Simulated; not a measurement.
# NiH2S2 (model structure): convergence and level of theory in optics

Settings are changed, step by step, from a base run on NiH2S2 (model structure). The cell was made here by substitution or stacking, whether or not such a phase is known.

Program: an electronic-structure code. Level of theory: DFT, PBE, plane-wave PAW, default files, scalar-relativistic, independent-particle optical response without local fields. Results are calculated unless marked as measured.

**1. The structure**

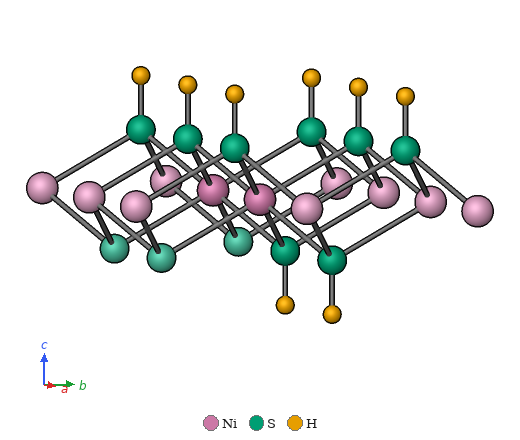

The cell as given, from the side, with the c axis up (nickel pink, sulfur teal, hydrogen orange). 2×1×1 cells are drawn. Some periodic images of atoms are drawn too.

The cell holds 5 atoms: 1 Ni, 2 S and 2 H. Its edges and angles: a = 3.851 Å, b = 3.851 Å, c = 33.521 Å, α = 90.0°, β = 90.0°, γ = 60.4°. All O replaced by S in a single layer of NiH2O2. Vacuum lies along c. The height across the vacuum is the one that the program set for its solve, not the one typed.

**2. Relaxation**

The structure was built or cut out here, so it is relaxed before any spectrum is computed.

This step: DFT, PBE, plane-wave PAW, default files, scalar-relativistic, relaxation.

input.yaml

```yaml
crystal:
  lattice:
    - [3.85100673, 0.0, 0.0]
    - [1.9024472, 3.34827531, 0.0]
    - [0.0, 0.0, 19.98172411]
  atoms:
    - { symbol: Ni, position: [0.33172704, 0.33172704, 0.5], spin: 1.0 }
    - { symbol: S, position: [0.66345408, 0.66345408, 0.43772273] }
    - { symbol: S, position: [0.0, 0.0, 0.56227727] }
    - { symbol: H, position: [0.66348674, 0.66348674, 0.37837114] }
    - { symbol: H, position: [0.99996735, 0.99996735, 0.62162886] }
  periodic: [true, true, false]
magnetization:
  spin_polarized: true
kpoints:
  mp_grid: { grid: [8, 8, 1] }
scf:
  occupations: { method: fermi_dirac, width: 0.05 }
hamiltonian:
  xc: pbe
  pseudopotentials: { kind: paw }
output:
  forces: true
  stress: true
relax:
  f_tol: 0.02
  max_steps: 50
  cell: {}
```

Started as:

```console
$ dft run input.yaml --threads 4 --pin off --max-ram 8192MiB --backend cpu --events-out ev --progress --plain --runs-dir out
```

Numbers of over 12 decimals in the logs are rounded to 6 here.

Log:

```text
[...]
cell:  # Å, volume = 394.3624 Å³
    - [3.685158, 0.011788, 0]
    - [1.830765, 3.198254, 0]
    - [0, 0, 33.521417]
  atoms:
    - { symbol: Ni, position: [0.331727, 0.331727, 0.298044] }
    - { symbol: S, position: [0.665067, 0.665067, 0.264287] }
    - { symbol: S, position: [-0.00161327, -0.00161327, 0.331801] }
    - { symbol: H, position: [0.664854, 0.664854, 0.223735] }
    - { symbol: H, position: [0.998600, 0.998600, 0.372353] }
[key lines of the parts left out:]
SCF converged after 8 iterations
Magnetization: 1.9704 μB (16.9852 up, 15.0148 down)
Free energy (F): -7676.014044 eV
Fermi energy:    -3.306577 eV
P = ½ c Tr σ = -0.0020 N/m
```

It took 47 s on 4 threads of Intel Xeon Platinum 8488C (Sapphire Rapids), shared host; peak memory 1 GiB; 2.9 min of CPU time.

With the open boundary the program solves in a cell lengthened to 33.5 Å along the normal; volumes below are of that cell.

The steps of the relaxation:

| step | energy less that of the first step (eV) | largest force component (eV/Å) | volume (Å³) |
| --- | --- | --- | --- |
| 1 | 0.0000 | 7.4994 | 432.23 |
| 2 | -0.9052 | 2.5907 | 428.47 |
| 3 | -1.1861 | 0.7766 | 408.91 |
| 4 | -1.2216 | 0.0487 | 397.56 |
| 5 | -1.2232 | 0.0306 | 394.77 |
| 6 | -1.2234 | 0.0114 | 394.74 |
| 7 | -1.2235 | 0.0039 | 394.59 |
| 8* | -1.2206 | 0.0025 | 394.59 |
| 9 | -1.2207 | 0.0004 | 394.36 |
| 10* | -1.2207 | 0.0004 | 394.36 |

Relaxation steps marked * repeat the geometry before them on a plane-wave basis chosen anew for their cell, so energy and pressure can jump there.

Forces are held to the 4 operations that the run works with; a distortion that breaks them can't arise in this run.

| cell as run | before | after | change |
| --- | --- | --- | --- |
| a (Å) | 3.851 | 3.685 | -4.3 % |
| b (Å) | 3.851 | 3.685 | -4.3 % |
| γ (°) | 60.40 | 60.03 | -0.6 % |

The atoms that moved most (Å, along periodic axes as changes of fractional coordinates times the final cell, across vacuum about the mean position):

| atom | dx | dy | dz | length |
| --- | --- | --- | --- | --- |
| S3 | -0.009 | -0.005 | -0.113 | 0.113 |
| S2 | 0.009 | 0.005 | 0.113 | 0.113 |
| H4 | 0.008 | 0.004 | -0.061 | 0.061 |
| H5 | -0.008 | -0.004 | 0.061 | 0.061 |

The relaxed structure:

```xyz
5
Lattice="3.6852 0.0118 0.0000 1.8308 3.1983 0.0000 0.0000 0.0000 33.5214" Properties=species:S:1:pos:R:3
Ni    1.8298    1.0649    9.9909
S     3.6685    2.1349    8.8593
S    -0.0089   -0.0052   11.1224
H     3.6673    2.1342    7.4999
H     5.5082    3.2055   12.4818
```

The relaxation ends with a largest force component of 3.7e-4 eV/Å.

**3. Spectrum**

The spectrum is a sum over vertical transitions between filled and empty bands at the fixed density, so many empty bands are needed.

This step: DFT, PBE, plane-wave PAW, default files, scalar-relativistic, independent-particle optical response without local fields.

input.yaml

```yaml
crystal:
  lattice:
    - [3.6851582816, 0.0117883687, 0.0]
    - [1.8307653693, 3.1982540063, 0.0]
    - [0.0, 0.0, 19.98]
  atoms:
    - { symbol: Ni, position: [0.331727042, 0.331727042, 0.5], spin: 1.0 }
    - { symbol: S, position: [0.6650673517, 0.6650673517, 0.4433641129] }
    - { symbol: S, position: [-0.0016132677, -0.0016132677, 0.5566358871] }
    - { symbol: H, position: [0.6648541562, 0.6648541562, 0.3753281653] }
    - { symbol: H, position: [0.9985999278, 0.9985999278, 0.6246718347] }
magnetization:
  spin_polarized: true
kpoints:
  mp_grid: { grid: [8, 8, 1] }
scf:
  occupations: { method: gaussian, width: 0.02 }
hamiltonian:
  xc: pbe
  pseudopotentials: { kind: paw }
output:
  optics:
    e_range: [0, 12]
    de: 0.05
    sigma: 0.15
    nscf_kmesh: { grid: [12, 12, 1] }
    bands: { spectra_wanted_up_to: 12 }
```

Log:

```text
[...]
Crystal: 5 atoms, lattice volume = 235.055 Å³
Basis set: ecut = 420 eV, 4603 PW (Γ)
Bands: 22, of which v1, the nominal top of the filled ones, is band 16 counted from 1 (15 counted from 0)
[...]
k-points: 21 of 64
[...]
SCF 1 converged in 15 iterations: F = -7676.012750 eV  dr2 = 1.84e-13
[...]
SCF converged after 15 iterations
Magnetization: 2.0000 μB (17.0000 up, 15.0000 down)
[...]
Free energy (F): -7676.012750 eV
[...]
Fermi energy:    -0.516417 eV
[...]
(head of the table of spectra)
# eps_inf(xx yy zz) = 2.947489 2.948127 2.426280
# eps_inf_bands = all
# eps_inf_summed_bands(xx yy zz) = 2.922627 2.923262 2.402929
# eps_inf_completed(xx yy zz) = 2.947489 2.948127 2.426280
# k_sum = mesh_cells
# eps2_relative_error = 0.0006
# eps_inf_relative_error = 0.0040
# f_sum_n_eff(xx yy zz) = 15.143396 15.142987 15.612363 of n_electrons = 32.000000
# f_sum_n_eff_momentum_only(xx yy zz) = 16.651151 16.651078 17.477599
# n_bands = 56
# n_bands_set_by = photon_energy
# valid_up_to_ev = 16.067127
# evaluated_top_ev = 124.050000
# all_electron_strengths = true
# band_completion = completed
# lanczos_steps = 9
# wanted_up_to_ev = 12.000000
# change_inside_cells = 0.0005 (estimated)
```

The job ended after 36 s (4 threads; peak memory 1.7 GiB; 2.3 min of CPU time).

Numbers from this step:

```
magnetization                                         : 2 μB
absolute magnetization                                : 2.076 μB
site moments                                          : 1.325, 0.06073, 0.06073, 0.006051, 0.006051 μB
static polarisability along x                         : 3.096 Å
onset (0.5 % absorbance, or the direct gap if higher) : 1.498 eV
strongest absorbance peak                             : 6.973 eV
peak absorbance                                       : 15.07 %
least direct gap on the mesh                          : 1.498 eV
bands summed                                          : 56
spectra valid up to                                   : 16.07 eV
program's estimate of the k-sum error in Im epsilon   : 0.06 %
electrons in the f-sum                                : 15.14
```

The absorbance of the free sheet, E ∥ x or y by photon energy; read off at these points:

| photon energy (eV) | absorbance of the free sheet, E ∥ x or y (%) |
| --- | --- |
| 1.00 | 0 |
| 1.50 | 1.10 |
| 2.00 | 2.16 |
| 2.25 | 3.69 |
| 2.50 | 2.34 |
| 3.00 | 4.61 |
| 3.20 | 9.30 |
| 3.50 | 7.00 |
| 4.00 | 5.19 |
| 4.50 | 4.21 |
| 5.00 | 1.89 |
| 5.50 | 2.86 |
| 6.00 | 5.36 |
| 6.50 | 11.1 |
| 7.00 | 15.0 |
| 7.50 | 12.1 |
| 8.00 | 12.0 |
| 8.50 | 8.83 |
| 9.00 | 7.91 |
| 9.50 | 11.4 |
| 10.00 | 9.96 |
| 10.50 | 11.1 |
| 10.65 | 12.0 |
| 11.00 | 10.0 |
| 11.50 | 8.33 |
| 12.00 | 6.91 |

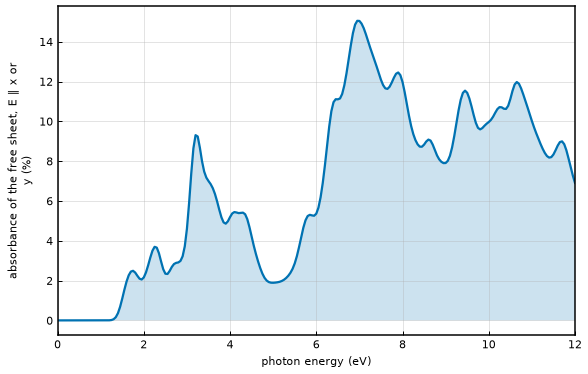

Absorbance of the free sheet, E ∥ x or y against photon energy.

**4. Functional r2SCAN**

r2SCAN is a meta-GGA; through the kinetic-energy density it tends to open gaps somewhat over a GGA.

This step: DFT, r2SCAN, plane-wave PAW, default files, scalar-relativistic, independent-particle optical response without local fields.

Changes to input.yaml since step 3:

```diff
@@ -18,3 +18,3 @@
 hamiltonian:
-  xc: pbe
+  xc: r2scan
   pseudopotentials: { kind: paw }
```

Log:

```text
[...]
Crystal: 5 atoms, lattice volume = 235.055 Å³
Basis set: ecut = 500 eV, 6013 PW (Γ), exchange–correlation on 108×108×600 points (64 copies of the dense FFT grid, shifted against one another)
Bands: 22, of which v1, the nominal top of the filled ones, is band 16 counted from 1 (15 counted from 0)
[...]
k-points: 21 of 64
[...]
SCF 1 converged in 18 iterations: F = -7689.952235 eV  dr2 = 6.49e-13
[...]
SCF converged after 18 iterations
Magnetization: 2.0000 μB (17.0000 up, 15.0000 down)
[...]
Free energy (F): -7689.952235 eV
[...]
Fermi energy:    -0.402750 eV
[...]
(head of the table of spectra)
# eps_inf(xx yy zz) = 2.385031 2.385288 2.181197
# eps_inf_bands = all
# eps_inf_summed_bands(xx yy zz) = 2.360299 2.360555 2.158340
# eps_inf_completed(xx yy zz) = 2.385031 2.385288 2.181197
# k_sum = mesh_cells
# eps2_relative_error = 0.0007
# eps_inf_relative_error = 0.0043
# f_sum_n_eff(xx yy zz) = 15.809138 15.808406 16.351436 of n_electrons = 32.000000
# f_sum_n_eff_momentum_only(xx yy zz) = 15.683475 15.682620 16.513683
# n_bands = 54
# n_bands_set_by = photon_energy
# valid_up_to_ev = 16.566603
# evaluated_top_ev = 128.650000
# all_electron_strengths = true
# band_completion = completed
# lanczos_steps = 9
# wanted_up_to_ev = 12.000000
# change_inside_cells = 0.0003 (estimated)
```

Run time: 77 s. Hardware: 4 threads; peak memory 2.2 GiB.

This step gave:

* absolute magnetization: 2.125 μB
* site moments: 1.456, 0.05362, 0.05362, 0.002992, 0.002992 μB
* static polarisability along x: 2.202 Å
* onset (0.5 % absorbance, or the direct gap if higher): 2.498 eV
* strongest absorbance peak: 7.604 eV
* peak absorbance: 15.50 %
* least direct gap on the mesh: 2.498 eV
* bands summed: 54
* spectra valid up to: 16.57 eV
* program's estimate of the k-sum error in Im epsilon: 0.07 %
* electrons in the f-sum: 15.81

The absorbance of the free sheet has structure finer than the step of the table below, so its rows give means over 1 eV, whole bins alone (the curve runs from 0 to 12 eV). Peaks (eV: height): base run 3.2: 9.30, 7.0: 15.0, 9.4: 11.5, 10.7: 12.0; functional r2SCAN 3.0: 4.07, 4.0: 8.53, 7.6: 15.5, 10.9: 12.2.

The runs together. The absorbance of the free sheet by photon energy; means over each step:

| photon energy (eV) | base run (%) | functional r2SCAN (%) |
| --- | --- | --- |
| 1 | 0.0919 | 0 |
| 2 | 2.57 | 0.201 |
| 3 | 5.36 | 2.81 |
| 4 | 5.48 | 5.85 |
| 5 | 2.38 | 4.85 |
| 6 | 6.59 | 2.48 |
| 7 | 13.4 | 11.0 |
| 8 | 10.9 | 13.8 |
| 9 | 9.18 | 10.0 |
| 10 | 10.3 | 10.1 |
| 11 | 10.0 | 11.4 |

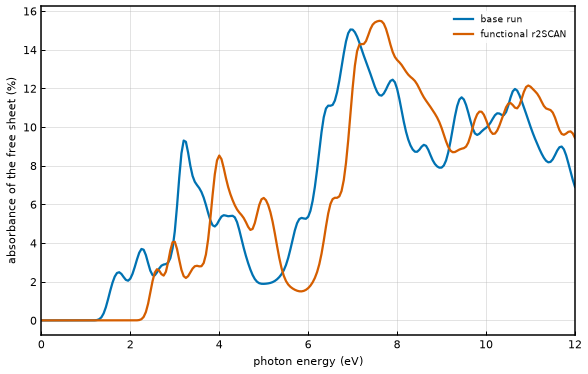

Absorbance of the free sheet against photon energy.

The static polarisability goes from 3.10 to 2.20 Å, the least direct gap goes from 1.50 to 2.50 eV, the onset goes from 1.50 to 2.50 eV and the strongest peak goes from 6.97 to 7.60 eV, at 2.1 times the base run's time.

**5. Line width, 0.03 eV**

Only the lines' width or shape changes, not the transitions.

This step: DFT, PBE, plane-wave PAW, default files, scalar-relativistic, independent-particle optical response without local fields.

Changes to input.yaml since step 4:

```diff
@@ -18,3 +18,3 @@
 hamiltonian:
-  xc: r2scan
+  xc: pbe
   pseudopotentials: { kind: paw }
@@ -24,3 +24,3 @@
     de: 0.05
-    sigma: 0.15
+    sigma: 0.03
     nscf_kmesh: { grid: [12, 12, 1] }
```

Log:

```text
[...]
Crystal: 5 atoms, lattice volume = 235.055 Å³
Basis set: ecut = 420 eV, 4603 PW (Γ)
Bands: 22, of which v1, the nominal top of the filled ones, is band 16 counted from 1 (15 counted from 0)
[...]
k-points: 21 of 64
[...]
SCF 1 converged in 15 iterations: F = -7676.012750 eV  dr2 = 1.84e-13
[...]
SCF converged after 15 iterations
Magnetization: 2.0000 μB (17.0000 up, 15.0000 down)
[...]
Free energy (F): -7676.012750 eV
[...]
Fermi energy:    -0.516417 eV
[...]
(head of the table of spectra)
# eps_inf(xx yy zz) = 2.945392 2.946024 2.425762
# eps_inf_bands = all
# eps_inf_summed_bands(xx yy zz) = 2.919454 2.920084 2.401331
# eps_inf_completed(xx yy zz) = 2.945392 2.946024 2.425762
# k_sum = mesh_cells
# eps2_relative_error = 0.0007
# eps_inf_relative_error = 0.0039
# f_sum_n_eff(xx yy zz) = 15.056642 15.055911 15.534090 of n_electrons = 32.000000
# f_sum_n_eff_momentum_only(xx yy zz) = 16.524587 16.523704 17.395917
# n_bands = 54
# n_bands_set_by = photon_energy
# valid_up_to_ev = 16.067242
# evaluated_top_ev = 123.050000
# all_electron_strengths = true
# band_completion = completed
# lanczos_steps = 10
# wanted_up_to_ev = 12.000000
# change_inside_cells = 0.0005 (estimated)
```

Elapsed: 39 s, on 4 threads; peak memory 1.7 GiB.

This step gave:

* absolute magnetization: 2.076 μB
* site moments: 1.325, 0.06073, 0.06073, 0.006051, 0.006051 μB
* static polarisability along x: 3.093 Å
* onset (0.5 % absorbance, or the direct gap if higher): 1.498 eV
* strongest absorbance peak: 6.895 eV
* peak absorbance: 16.51 %
* least direct gap on the mesh: 1.498 eV
* spectra valid up to: 16.07 eV
* electrons in the f-sum: 15.06

The static polarisability hardly moves (3.096 to 3.093 Å), the least direct gap stays at 1.50 eV, the onset stays at 1.50 eV and the strongest peak goes from 6.97 to 6.89 eV, at about the same cost.

**6. Functional PBEsol**

Another local or semilocal functional on the same cell shows how much of the result is the choice of functional.

This step: DFT, PBEsol, plane-wave PAW, default files, scalar-relativistic, independent-particle optical response without local fields.

Changes to input.yaml since step 5:

```diff
@@ -18,3 +18,3 @@
 hamiltonian:
-  xc: pbe
+  xc: pbesol
   pseudopotentials: { kind: paw }
@@ -24,3 +24,3 @@
     de: 0.05
-    sigma: 0.03
+    sigma: 0.15
     nscf_kmesh: { grid: [12, 12, 1] }
```

Log:

```text
[...]
Crystal: 5 atoms, lattice volume = 235.055 Å³
Basis set: ecut = 420 eV, 4603 PW (Γ)
Bands: 22, of which v1, the nominal top of the filled ones, is band 16 counted from 1 (15 counted from 0)
[...]
k-points: 21 of 64
[...]
SCF 1 converged in 16 iterations: F = -7606.443396 eV  dr2 = 2.40e-12
[...]
SCF converged after 16 iterations
Magnetization: 2.0000 μB (17.0000 up, 15.0000 down)
[...]
Free energy (F): -7606.443396 eV
[...]
Fermi energy:    -0.548995 eV
[...]
(head of the table of spectra)
# eps_inf(xx yy zz) = 3.103913 3.104651 2.461080
# eps_inf_bands = all
# eps_inf_summed_bands(xx yy zz) = 3.079008 3.079744 2.437625
# eps_inf_completed(xx yy zz) = 3.103913 3.104651 2.461080
# k_sum = mesh_cells
# eps2_relative_error = 0.0007
# eps_inf_relative_error = 0.0040
# f_sum_n_eff(xx yy zz) = 15.173844 15.173419 15.628384 of n_electrons = 32.000000
# f_sum_n_eff_momentum_only(xx yy zz) = 16.688147 16.688108 17.495714
# n_bands = 56
# n_bands_set_by = photon_energy
# valid_up_to_ev = 16.015699
# evaluated_top_ev = 123.650000
# all_electron_strengths = true
# band_completion = completed
# lanczos_steps = 9
# wanted_up_to_ev = 12.000000
# change_inside_cells = 0.0005 (estimated)
```

Wall time 34 s (4 threads); peak memory 1.6 GiB; 2.2 min of CPU time.

Read-outs, printed or worked out from the files:

```
magnetization                                         : 2.000 μB
absolute magnetization                                : 2.069 μB
site moments                                          : 1.303, 0.06273, 0.06273, 0.006365, 0.006365 μB
static polarisability along x                         : 3.345 Å
onset (0.5 % absorbance, or the direct gap if higher) : 1.342 eV
strongest absorbance peak                             : 6.911 eV
peak absorbance                                       : 15.13 %
least direct gap on the mesh                          : 1.342 eV
bands summed                                          : 56
spectra valid up to                                   : 16.02 eV
electrons in the f-sum                                : 15.17
```

The absorbance of the free sheet has structure finer than the step of the table below, so its rows give means over 1 eV, whole bins alone (the curve runs from 0 to 12 eV). Peaks (eV: height): base run 3.2: 9.30, 7.0: 15.0, 9.4: 11.5, 10.7: 12.0; functional PBEsol 3.1: 9.46, 6.9: 15.1, 10.6: 11.9.

The runs together. The absorbance of the free sheet by photon energy; means over each step:

| photon energy (eV) | base run (%) | functional PBEsol (%) |
| --- | --- | --- |
| 1 | 0.0919 | 0.341 |
| 2 | 2.57 | 2.62 |
| 3 | 5.36 | 5.81 |
| 4 | 5.48 | 5.43 |
| 5 | 2.38 | 2.45 |
| 6 | 6.59 | 7.54 |
| 7 | 13.4 | 13.3 |
| 8 | 10.9 | 10.7 |
| 9 | 9.18 | 9.12 |
| 10 | 10.3 | 10.4 |
| 11 | 10.0 | 9.95 |

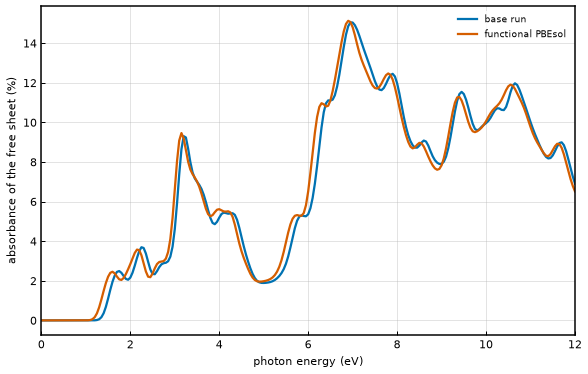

Absorbance of the free sheet against photon energy.

The static polarisability goes from 3.10 to 3.35 Å, the least direct gap goes from 1.50 to 1.34 eV, the onset goes from 1.50 to 1.34 eV and the strongest peak goes from 6.97 to 6.91 eV, at about the same cost.

(Continued in part 2 of 2.)

[Logs are printed without paths, hosts, clocks, repeated set-up lines and the standing remarks that a program may print on its own settings, such as how far it seeks lower states.]

[Hosts, paths, dates, database ids (printed as entryN), source tags and the programs' standing remarks are cut or masked in the printed files.]
